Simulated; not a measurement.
## The substitutional impurity Se_O in ZnO (P6_3mc) at charge −1

One charge state (−1) of a substitutional impurity in ZnO (P6_3mc), run in a cell of 72 host atoms with 1 O taken out and 1 Se put in.

Calculated with an electronic-structure code; plane-wave PAW DFT, r2SCAN; relaxation and single points of a defect supercell at fixed charge in a uniform background.

## 1. The structure

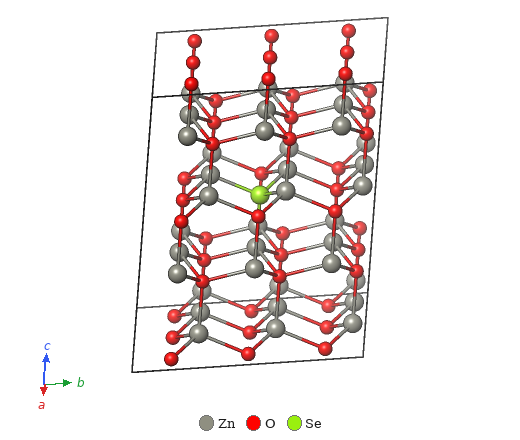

The cell as given, slightly off an axis (zinc grey, oxygen red, selenium green). Some periodic images of atoms are drawn too.

The cell holds 72 atoms: 36 Zn, 35 O and 1 Se. Its edges and angles: a = 9.705 Å, b = 9.705 Å, c = 10.424 Å, α = 90.0°, β = 90.0°, γ = 120.0°. It derives from ZnO (space group P6_3mc). Nearest the centre at fractional (0.556, 0.444, 0.440): Se35 at 0.00 Å, Zn30 at 1.97 Å, Zn62 at 1.97 Å, Zn38 at 1.97 Å, Zn33 at 1.98 Å, O32 at 3.21 Å, O28 at 3.21 Å, O64 at 3.21 Å. The cell carries charge −1.

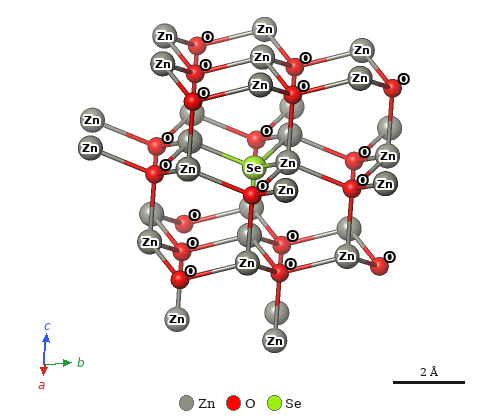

The atoms within 5 Å of the centre.

Known beforehand: the electronic dielectric constant, (5.30, 5.30, 5.34), and the static one, (10.07, 10.07, 10.93), from a response run on this crystal (DFPT, PBEsol) at that run's own cell.

The cell's shortest repeat is 9.7 Å.

The run is spin-polarised, with the moment locked to 1 μB.

## 2. Relaxation, r2SCAN

Random displacements of about 0.05 Å break the site symmetry at the start, so that the relaxation can reach a distorted minimum if there is one. Forces are taken at one point at (¼, ¼, ¼). The cell holds 1 electron more than the neutral one, with a uniform background that keeps it neutral on the whole. The electron count is odd, so at least one spin is unpaired; this run locks the moment at 1 μB.

The input, qm1_M1.relax/input.yaml:

```yaml
crystal:
  lattice:
    - [9.70468648, 0.0, 0.0]
    - [-4.85234324, 8.40450503, 0.0]
    - [0.0, 0.0, 10.424417]
  atoms:
    - { symbol: Zn, position: [0.22222222, 0.11111111, 0.25020876] }
    - { symbol: Zn, position: [0.11111111, 0.22222222, 0.00020876] }
    - { symbol: O, position: [0.22222222, 0.11111111, 0.43994624] }
    - { symbol: O, position: [0.11111111, 0.22222222, 0.18994624] }
    - { symbol: Zn, position: [0.22222222, 0.11111111, 0.75020876] }
    - { symbol: Zn, position: [0.11111111, 0.22222222, 0.50020876] }
    - { symbol: O, position: [0.22222222, 0.11111111, 0.93994624] }
    - { symbol: O, position: [0.11111111, 0.22222222, 0.68994624] }
    - { symbol: Zn, position: [0.22222222, 0.44444444, 0.25020876] }
    - { symbol: Zn, position: [0.11111111, 0.55555556, 0.00020876] }
    - { symbol: O, position: [0.22222222, 0.44444444, 0.43994624] }
    - { symbol: O, position: [0.11111111, 0.55555556, 0.18994624] }
    - { symbol: Zn, position: [0.22222222, 0.44444444, 0.75020876] }
    - { symbol: Zn, position: [0.11111111, 0.55555556, 0.50020876] }
    - { symbol: O, position: [0.22222222, 0.44444444, 0.93994624] }
    - { symbol: O, position: [0.11111111, 0.55555556, 0.68994624] }
    - { symbol: Zn, position: [0.22222222, 0.77777778, 0.25020876] }
    - { symbol: Zn, position: [0.11111111, 0.88888889, 0.00020876] }
    - { symbol: O, position: [0.22222222, 0.77777778, 0.43994624] }
    - { symbol: O, position: [0.11111111, 0.88888889, 0.18994624] }
    - { symbol: Zn, position: [0.22222222, 0.77777778, 0.75020876] }
    - { symbol: Zn, position: [0.11111111, 0.88888889, 0.50020876] }
    - { symbol: O, position: [0.22222222, 0.77777778, 0.93994624] }
    - { symbol: O, position: [0.11111111, 0.88888889, 0.68994624] }
    - { symbol: Zn, position: [0.55555556, 0.11111111, 0.25020876] }
    - { symbol: Zn, position: [0.44444444, 0.22222222, 0.00020876] }
    - { symbol: O, position: [0.55555556, 0.11111111, 0.43994624] }
    - { symbol: O, position: [0.44444444, 0.22222222, 0.18994624] }
    - { symbol: Zn, position: [0.55555556, 0.11111111, 0.75020876] }
    - { symbol: Zn, position: [0.44444444, 0.22222222, 0.50020876] }
    - { symbol: O, position: [0.55555556, 0.11111111, 0.93994624] }
    - { symbol: O, position: [0.44444444, 0.22222222, 0.68994624] }
    - { symbol: Zn, position: [0.55555556, 0.44444444, 0.25020876] }
    - { symbol: Zn, position: [0.44444444, 0.55555556, 0.00020876] }
    - { symbol: Se, position: [0.55555556, 0.44444444, 0.43994624] }
    - { symbol: O, position: [0.44444444, 0.55555556, 0.18994624] }
    - { symbol: Zn, position: [0.55555556, 0.44444444, 0.75020876] }
    - { symbol: Zn, position: [0.44444444, 0.55555556, 0.50020876] }
    - { symbol: O, position: [0.55555556, 0.44444444, 0.93994624] }
    - { symbol: O, position: [0.44444444, 0.55555556, 0.68994624] }
    - { symbol: Zn, position: [0.55555556, 0.77777778, 0.25020876] }
    - { symbol: Zn, position: [0.44444444, 0.88888889, 0.00020876] }
    - { symbol: O, position: [0.55555556, 0.77777778, 0.43994624] }
    - { symbol: O, position: [0.44444444, 0.88888889, 0.18994624] }
    - { symbol: Zn, position: [0.55555556, 0.77777778, 0.75020876] }
    - { symbol: Zn, position: [0.44444444, 0.88888889, 0.50020876] }
    - { symbol: O, position: [0.55555556, 0.77777778, 0.93994624] }
    - { symbol: O, position: [0.44444444, 0.88888889, 0.68994624] }
    - { symbol: Zn, position: [0.88888889, 0.11111111, 0.25020876] }
    - { symbol: Zn, position: [0.77777778, 0.22222222, 0.00020876] }
    - { symbol: O, position: [0.88888889, 0.11111111, 0.43994624] }
    - { symbol: O, position: [0.77777778, 0.22222222, 0.18994624] }
    - { symbol: Zn, position: [0.88888889, 0.11111111, 0.75020876] }
    - { symbol: Zn, position: [0.77777778, 0.22222222, 0.50020876] }
    - { symbol: O, position: [0.88888889, 0.11111111, 0.93994624] }
    - { symbol: O, position: [0.77777778, 0.22222222, 0.68994624] }
    - { symbol: Zn, position: [0.88888889, 0.44444444, 0.25020876] }
    - { symbol: Zn, position: [0.77777778, 0.55555556, 0.00020876] }
    - { symbol: O, position: [0.88888889, 0.44444444, 0.43994624] }
    - { symbol: O, position: [0.77777778, 0.55555556, 0.18994624] }
    - { symbol: Zn, position: [0.88888889, 0.44444444, 0.75020876] }
    - { symbol: Zn, position: [0.77777778, 0.55555556, 0.50020876] }
    - { symbol: O, position: [0.88888889, 0.44444444, 0.93994624] }
    - { symbol: O, position: [0.77777778, 0.55555556, 0.68994624] }
    - { symbol: Zn, position: [0.88888889, 0.77777778, 0.25020876] }
    - { symbol: Zn, position: [0.77777778, 0.88888889, 0.00020876] }
    - { symbol: O, position: [0.88888889, 0.77777778, 0.43994624] }
    - { symbol: O, position: [0.77777778, 0.88888889, 0.18994624] }
    - { symbol: Zn, position: [0.88888889, 0.77777778, 0.75020876] }
    - { symbol: Zn, position: [0.77777778, 0.88888889, 0.50020876] }
    - { symbol: O, position: [0.88888889, 0.77777778, 0.93994624] }
    - { symbol: O, position: [0.77777778, 0.88888889, 0.68994624] }
  host:
    repeats: [3, 3, 2]
    atoms:
      - { symbol: Zn, position: [0.66666667, 0.33333333, 0.50041752] }
      - { symbol: Zn, position: [0.33333333, 0.66666667, 0.00041752] }
      - { symbol: O, position: [0.66666667, 0.33333333, 0.87989248] }
      - { symbol: O, position: [0.33333333, 0.66666667, 0.37989248] }
total_charge: -1
basis:
  ecutwfc: 500
  xc_grid: 2
hamiltonian:
  xc: r2scan
  pseudopotentials: { kind: paw, paw: { folder: soft_1 } }
kpoints:
  mp_grid: { grid: [1, 1, 1], shift: [0.25, 0.25, 0.25] }
magnetization:
  spin_polarized: true
  initial_magnetization: 1
  spin_locking: { lock_magnetization: hard }
scf:
  occupations: { method: fixed }
  max_iter: 60
output:
  forces: true
  charged_corrections:
    epsilon: [5.3, 5.3, 5.34]
    static_epsilon: [10.07, 10.07, 10.93]
    defect_position: [0.555556, 0.444444, 0.439946]
relax:
  f_tol: 0.02
  max_steps: 80
  random_displacement: { amplitude: 0.05, seed: 354 }
checkpoint:
  write: "../qm1_M1.relax.run"
  compress: false
  write_wavefunctions: true
  write_every: 100000
```

The run is started by

```
$ dft run input.yaml --threads 4 --pin off --max-ram 15073MiB --backend cpu --events-out ev --progress --plain --runs-dir out
```

Numbers of over 12 decimals in the logs are rounded to 6 here.

The program printed:

```text
[... repeated set-up lines and file paths are left out, and long positions are rounded to six places ...]
Warning: This run holds its total moment fixed (magnetization.spin_locking.lock_magnetization: hard) and mixes its density by anderson or broyden (scf.mixing.algorithm, typed or taken by auto). [...]
Engine: dft, aarch64-unknown-linux-gnu
Pseudopotentials: kind: paw
Pseudopotential: Zn, paw, valence charge 12, recommended cutoff 500 eV (meta_gga), soft_1/Zn.paw
Pseudopotential: O, paw, valence charge 6, recommended cutoff 500 eV (meta_gga), soft_1/O.paw
Pseudopotential: Se, paw, valence charge 16, recommended cutoff 500 eV (meta_gga), soft_1/Se.paw
Functional definition: r2SCAN
  parameter k0 = 0.174
  parameter k1 = 0.065
  parameter a1 = 4.9479
  exchange = r2scan_x(k0 = k0, k1 = k1, a1 = a1)
  correlation = r2scan_c
Crystal: 72 atoms, lattice volume = 850.248 Å³
Basis set: ecut = 500 eV, 21561 PW (Γ), exchange–correlation on 144×144×160 points (8 copies of the dense FFT grid, shifted against one another)
Bands: 402, of which v1, the nominal top of the filled ones, is band 330 counted from 1 (329 counted from 0)
Symmetry: 1 space group operations
k-points: 1
Non-local potential: Zn, projectors of the file, l = 0: 2, l = 1: 2, l = 2: 3, l = 3: 1
Non-local potential: O, projectors of the file, l = 0: 2, l = 1: 2, l = 2: 1
Non-local potential: Se, projectors of the file, l = 0: 2, l = 1: 2, l = 2: 3, l = 3: 1
PAW form: soft (Blöchl's): semilocal exchange-correlation on the pseudo side does not see the compensation charge
PAW frozen core: Zn, regenerated for the run's functional (the file was generated under x = pbe(κ = 0.804, μ = 0.219515), c = pbe(β = 0.066725))
PAW frozen core: O, regenerated for the run's functional (the file was generated under x = pbe(κ = 0.804, μ = 0.219515), c = pbe(β = 0.066725))
PAW frozen core: Se, regenerated for the run's functional (the file was generated under x = pbe(κ = 0.804, μ = 0.219515), c = pbe(β = 0.066725))
PAW one-centre angular grid: Zn, 590 points (default); XC on 160 Gauss nodes
PAW one-centre angular grid: O, 302 points (default); XC on 160 Gauss nodes
PAW one-centre angular grid: Se, 590 points (default); XC on 160 Gauss nodes
Initial density: superposition of atomic densities (chi_scale 0.1, normalization cell, long waves kept (reshape's long-wave potential 0.33 eV rms))
Starting moments: Σ|m| = 1 μB on 72 of 72 sites
Initial wavefunctions: pseudopotential atomic-orbital guess
Functional: x = r2scan, c = r2scan; τ floored in thin density (d = 2e-4 eV/Å³)
SCF iter   1: F=—  HF=-145126.525294 eV  |F-HF|=—  |Δ(HF+E_count)|=         —  Δρ=5.90e-2 (↑5.66e-2 ↓5.90e-2)  dr2=6.08e1  dr2_τ=3.87e-1  dr2_m=1.44e-2  M=1.000 μB ∫|m|=1.001 μB  β_m=1.20  ethr=3.10e-3  ⟨swp⟩=5.0  Hψ=2936  notcnv=0  defer=138
preconditioner: auto → Resta (q_TF=auto, 2.615 Å⁻¹)  ε∞=5.8  [insulator: Δε(μ)=0.873 eV  Ē_g=14.826 eV  n_scr=242 (ndim 8)  ℏωp=32.4 eV  f_vac=0.000  ε∞_Penn≈5.8]
spin=Collinear: Resta preconditioning applied to the charge; magnetization (m = ρ↑ − ρ↓) channel mixes plain (no charge-response kernel on spin).
SCF iter   2: F=—  HF=-145114.328747 eV  |F-HF|=—  |Δ(HF+E_count)|=    1.22e1  Δρ=3.08e-2 (↑3.08e-2 ↓3.06e-2)  dr2=2.00e1  dr2_τ=8.36e-2  dr2_m=2.20e-4  M=1.000 μB ∫|m|=1.024 μB  β_m=1.20  ethr=3.10e-3  ⟨swp⟩=2.0  Hψ=1464  notcnv=0  defer=138  κ⁻¹=1.0e0(r=1)
SCF iter   3: F=—  HF=-145112.309209 eV  |F-HF|=—  |Δ(HF+E_count)|=    2.02e0  Δρ=8.82e-3 (↑8.70e-3 ↓8.82e-3)  dr2=2.85e0  dr2_τ=1.38e-2  dr2_m=1.04e-3  M=1.000 μB ∫|m|=1.060 μB  β_m=1.20  ethr=3.04e-3  ⟨swp⟩=2.0  Hψ=1239  notcnv=0  defer=138  κ⁻¹=1.8e-2(r=2)
SCF iter   4: F=—  HF=-145111.851050 eV  |F-HF|=—  |Δ(HF+E_count)|=   4.58e-1  Δρ=4.14e-3 (↑3.71e-3 ↓4.14e-3)  dr2=4.10e-1  dr2_τ=4.73e-3  dr2_m=2.49e-3  M=1.000 μB ∫|m|=1.050 μB  β_m=1.20  ethr=4.32e-4  ⟨swp⟩=3.0  Hψ=1361  notcnv=0  defer=141  κ⁻¹=7.9e-3(r=3)
SCF iter   5: F=—  HF=-145112.096915 eV  |F-HF|=—  |Δ(HF+E_count)|=   2.46e-1  Δρ=3.61e-3 (↑3.61e-3 ↓3.40e-3)  dr2=1.85e-1  dr2_τ=1.23e-3  dr2_m=1.83e-4  M=1.000 μB ∫|m|=1.053 μB  β_m=1.20  ethr=6.22e-5  ⟨swp⟩=2.5  Hψ=1358  notcnv=0  defer=141  κ⁻¹=8.5e-4(r=4)
SCF iter   6: F=—  HF=-145112.161299 eV  |F-HF|=—  |Δ(HF+E_count)|=   6.44e-2  Δρ=1.01e-3 (↑6.21e-4 ↓1.01e-3)  dr2=1.78e-2  dr2_τ=1.60e-4  dr2_m=7.11e-4  M=1.000 μB ∫|m|=1.053 μB  β_m=1.20  ethr=2.80e-5  ⟨swp⟩=3.0  Hψ=1336  notcnv=0  defer=141  κ⁻¹=3.4e-4(r=5)
SCF iter   7: F=—  HF=-145112.145980 eV  |F-HF|=—  |Δ(HF+E_count)|=   1.53e-2  Δρ=4.68e-4 (↑4.60e-4 ↓4.68e-4)  dr2=3.56e-3  dr2_τ=3.40e-5  dr2_m=8.50e-6  M=1.000 μB ∫|m|=1.051 μB  β_m=1.20  ethr=2.70e-6  ⟨swp⟩=2.0  Hψ=1253  notcnv=0  defer=141  κ⁻¹=4.1e-5(r=6)
SCF iter   8: F=—  HF=-145112.153131 eV  |F-HF|=—  |Δ(HF+E_count)|=   7.15e-3  Δρ=3.35e-4 (↑3.35e-4 ↓3.18e-4)  dr2=1.14e-3  dr2_τ=1.02e-5  dr2_m=1.42e-6  M=1.000 μB ∫|m|=1.050 μB  β_m=1.20  ethr=5.40e-7  ⟨swp⟩=2.0  Hψ=1400  notcnv=0  defer=141  κ⁻¹=1.2e-5(r=7)
SCF iter   9: F=—  HF=-145112.160970 eV  |F-HF|=—  |Δ(HF+E_count)|=   7.84e-3  Δρ=2.69e-4 (↑2.69e-4 ↓2.62e-4)  dr2=1.25e-3  dr2_τ=3.26e-6  dr2_m=1.90e-7  M=1.000 μB ∫|m|=1.050 μB  β_m=1.20  ethr=1.74e-7  ⟨swp⟩=2.0  Hψ=1333  notcnv=0  defer=141  κ⁻¹=1.0e-6(r=8)
[...]
relax step   6: F+E_penalty+E_count = -145117.44136769 eV  Δ(F+E_penalty+E_count) = -1.658e-4 eV  max|allowed force component| = 5.285e-3 eV/Å  Δτ_max = 0.0063 Å  (7 SCF iters, accepted)
NSCF: frozen V_eff on 1 k-points
the band table was solved once a step of the walk had ended and its energy, with any forces and stress, was formed, with the checks that follow a solve (3160 applications of the Hamiltonian). They found nothing against the state; [...]
iter 1 solved again at ethr=7.78e-12 eV; its pass at ethr=3.10e-3 eV (dr2=5.13e-8 eV) is discarded
SCF iter   1: F=—  HF=-145117.441368 eV  |F-HF|=—  |Δ(HF+E_count)|=         —  Δρ=1.37e-6 (↑1.37e-6 ↓1.27e-6)  dr2=5.12e-8  dr2_τ=2.28e-10  dr2_m=4.14e-10  M=1.000 μB ∫|m|=1.049 μB  β_m=1.20  ethr=7.78e-12  ⟨swp⟩=1.0  Hψ=2236  notcnv=0
SCF iter   2: F=-145117.441368 eV  HF=-145117.441368 eV  |F-HF|=2.04e-8  |Δ(HF+E_count)|=   2.34e-8  Δρ=1.05e-6 (↑1.04e-6 ↓1.05e-6)  dr2=3.30e-8  dr2_τ=1.28e-10  dr2_m=1.71e-11  M=1.000 μB ∫|m|=1.049 μB  ethr=7.78e-12  ⟨swp⟩=3.0  Hψ=2049  notcnv=0
SCF 7 converged in 2 iterations: F = -145117.441368 eV  dr2 = 3.30e-8
NSCF: frozen V_eff on 1 k-points
the band table was solved once a step of the walk had ended and its energy, with any forces and stress, was formed, with the checks that follow a solve (2262 applications of the Hamiltonian). They found nothing against the state; [...]
SCF converged after 2 iterations
Stability not checked: this state was not tested for a lower state beside it, because the mixer in use, unlike msr1, does not test its closes by its own steps (another_mixer; see scf.mixing.algorithm and scf.lower_state_search)
Magnetization: 1.0000 μB (330.0000 up, 329.0000 down)
Absolute magnetization: 1.0626 μB (∫|ρ↑−ρ↓|, with the PAW one-centre terms)
Spin contamination: 0.0002 ħ² per cell (⟨S²⟩ above its minimum at these occupations)
Per-site moments (μB) at R_I (Å): [(0.00200772, 0.810442), (0.00188831, 0.809756), (0.00814873, 0.799289), [... 69 left out ...]
Free energy (F): -145117.441368 eV
Harris-Foulkes:  -145117.441368 eV  (|F-HF|=2.04e-8)
Internal energy: -145117.441368 eV  (E = F + TS)
E sigma→0 (E₀):  -145117.441368 eV
Fermi energy:    9.808141 (↑ 9.808141, ↓ 7.209041) eV
--- Per-component energies (eV) ---
  E_band       = 620.881396
  E_kinetic    = 11319.914216
  E_local      = -81783.845366  (includes V_loc(G=0)·N_el)
  E_nonlocal   = 31407.291951
  E_hartree    = 31241.568152
  E_xc         = -5073.924577
  E_vxc        = -5507.795033  (∫ρ·V_xc dr)
  E_paw        = -76983.097348  (= ΣΔE_a)
  E_vpaw       = -17620.340369  (= ΣTr[D̂ρ^β])
  E_aug_tail   = 0.011293  (compensation charges beyond the density's cutoff)
  E_vtau       = 322.508579  (kinetic-family band-sum trace: ∫τ·v_τ [+ j·A + Jᵃ·Aᵃ] dr)
  E_ewald      = -55235.902781
  E_core_change = -9.456907  (= ΣΔE_core)
  E_smearing   = -0.000000  (= −TS)
  E_closure    = 0.000000  (closes the sum)
  E_deformation_potential = -14.391456  (in the stress; not in F)
  Σ components = -145117.441368   (vs F -145117.441368, Δ=0.00e0)
--- Forces (eV/Å), atoms counted from 1 ---
  atom   1  Zn    -0.00051715    -0.00194425    -0.00170470
  atom   2  Zn    -0.00009669     0.00016785    -0.00156149
  [... 25 atoms left out ...]
  atom  28  O     -0.00034721     0.00207708     0.00424164
  [... 1 atom left out ...]
  atom  30  Zn     0.00057138    -0.00210286     0.00321411
  [... 1 atom left out ...]
  atom  32  O     -0.00012788     0.00112499    -0.00204813
  atom  33  Zn     0.00055383    -0.00007148    -0.00216673
  [... 1 atom left out ...]
  atom  35  Se    -0.00160529     0.00287196    -0.00209654
  [... 2 atoms left out ...]
  atom  38  Zn    -0.00036044     0.00225357     0.00287417
  [... 1 atom left out ...]
  atom  40  O      0.00231374    -0.00053464    -0.00301224
  [... 19 atoms left out ...]
  atom  60  O     -0.00045409     0.00005661     0.00342747
  [... 1 atom left out ...]
  atom  62  Zn     0.00194861     0.00239738     0.00316304
  [... 1 atom left out ...]
  atom  64  O     -0.00281494    -0.00064552    -0.00303408
  [... 8 atoms left out ...]
  max |Σ_I F_I| component: 6.83e-3 eV/Å
--- Charged-cell corrections in eV (Makov–Payne, q = -1.000 e, ε = [10.070, 10.070, 10.930]) ---
  F (periodic)     = -145117.441368  (uncorrected; the corrections below are reported, never added to it)
  E_corr1          = +0.209311  (monopole, q²α_M/2ε̄L, of the cell on which ε is isotropic)
  F Makov-Payne    = -145117.232056  (F + E_corr1; no measured alignment; for a localised charge, not one spread in a band: unchecked)
  no potential alignment in this run, which stands beside a crystal: run the host's input off dft write-host-input, and read the two finished runs by dft place-levels (neither reads a slab, a wire or a sheet, whose cell leaves a vacuum)
--- Band table (eV) ---
  k-point 0 ↑: bands = ["-39.3309", "-39.3280", "-39.3248", "-39.3172", [... 394 left out ...] "17.7898", "17.9509", "17.9811", "18.0548"]
  k-point 0 ↓: bands = ["-39.3278", "-39.3249", "-39.3213", "-39.3143", [... 394 left out ...] "17.8212", "17.9832", "18.0136", "18.0851"]
--- Relaxed structure (6 steps of the walk, 6 accepted, 0 SCFs on fresh bases) ---
  F+E_penalty+E_count = -145117.44136769 eV   max|allowed force component| = 5.285e-3 eV/Å
  atoms:
    - { symbol: Zn, position: [0.224161, 0.111430, 0.249768] }
    - { symbol: Zn, position: [0.108900, 0.220984, 0.003687] }
    [... 25 atoms left out ...]
    - { symbol: O, position: [0.440177, 0.214348, 0.177880] }
    [... 1 atom left out ...]
    - { symbol: Zn, position: [0.426308, 0.186764, 0.513991] }
    [... 1 atom left out ...]
    - { symbol: O, position: [0.440611, 0.215296, 0.700696] }
    - { symbol: Zn, position: [0.555079, 0.443795, 0.210132] }
    [... 1 atom left out ...]
    - { symbol: Se, position: [0.555493, 0.444350, 0.435179] }
    [... 2 atoms left out ...]
    - { symbol: Zn, position: [0.426229, 0.572943, 0.513852] }
    [... 1 atom left out ...]
    - { symbol: O, position: [0.440522, 0.558495, 0.700537] }
    [... 19 atoms left out ...]
    - { symbol: O, position: [0.784579, 0.558768, 0.177732] }
    [... 1 atom left out ...]
    - { symbol: Zn, position: [0.812954, 0.573136, 0.514149] }
    [... 1 atom left out ...]
    - { symbol: O, position: [0.783888, 0.558522, 0.700713] }
    [... 8 atoms left out ...]
```

Run time: 9.2 min. Hardware: 4 threads of Arm Neoverse V1, shared host; peak memory 5.2 GiB.

(Part 1 of 2 ends here.)

[Logs are printed without paths, hosts, clocks, repeated set-up lines and the standing remarks that a program may print on its own settings, such as how far it seeks lower states.]

[Hosts, paths, dates, database ids (printed as entryN), source tags and the programs' standing remarks are cut or masked in the printed files.]

[A defect's name tells the site on which it was built; relaxed atoms can leave that site.]

[For some hosts the program warned that the k-mesh of the response run may be too coarse for force constants and the static dielectric constant; such warnings are not shown here.]
